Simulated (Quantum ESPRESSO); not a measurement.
# Density of states of GeSe monolayer compressed by 1 %

GeSe monolayer compressed by 1 %; a = 3.782 Å and b = 4.336 Å in the plane. Calculated in Quantum ESPRESSO with the PBEsol functional (a plane-wave cutoff of 544 eV and 8 × 6 × 1 k-points). The curves are smoothed (Gaussian, σ = 0.29 eV). Zero is the top of the valence band.

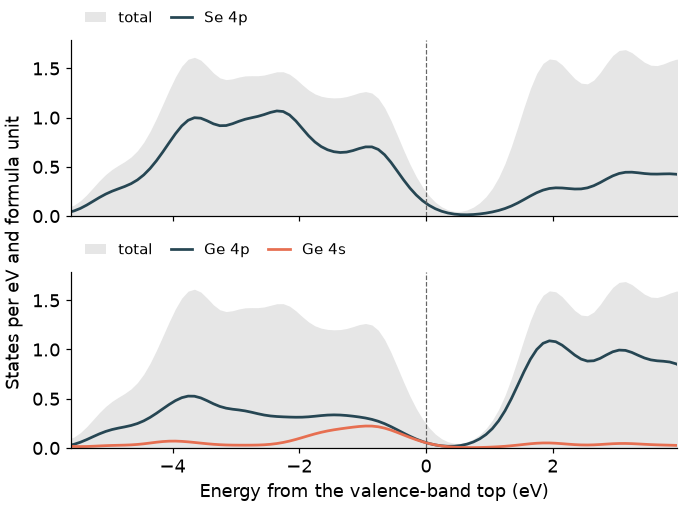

## Exercises

1. Where in the plot is the highest peak of filled states, and what makes it?
2. What are the lowest empty states made of?
3. What are the highest filled states made of?

## Answers

1. Near −3.7 eV; mostly Se 4p (63 %) with Ge 4p (32 %).
2. Mostly Ge 4p (69 %) with Se 4p (17 %), counted over 1.5 eV from the edge.
3. A mix of Se 4p (57 %), Ge 4p (22 %) and Ge 4s (19 %), counted over the uppermost 1 eV.

PBEsol as a rule gives too small a gap.

Wall times in the study that this comes from, which may hold more runs than are used here (PBEsol, GeSe, 4 atoms, k-mesh 8×6×1, cutoff 544.2 eV), all on 4 MPI ranks of Intel Xeon at 2.70GHz, shared host:

| program | run | wall time |
| --- | --- | --- |
| Quantum ESPRESSO's pw.x | SCF | 46 s |
| Quantum ESPRESSO's projwfc.x | projections | 2.5 s |

Each time is that of one step. Some steps read the files of earlier runs, which need not all be listed here.

[This study's Quantum ESPRESSO runs used version 7.5.]
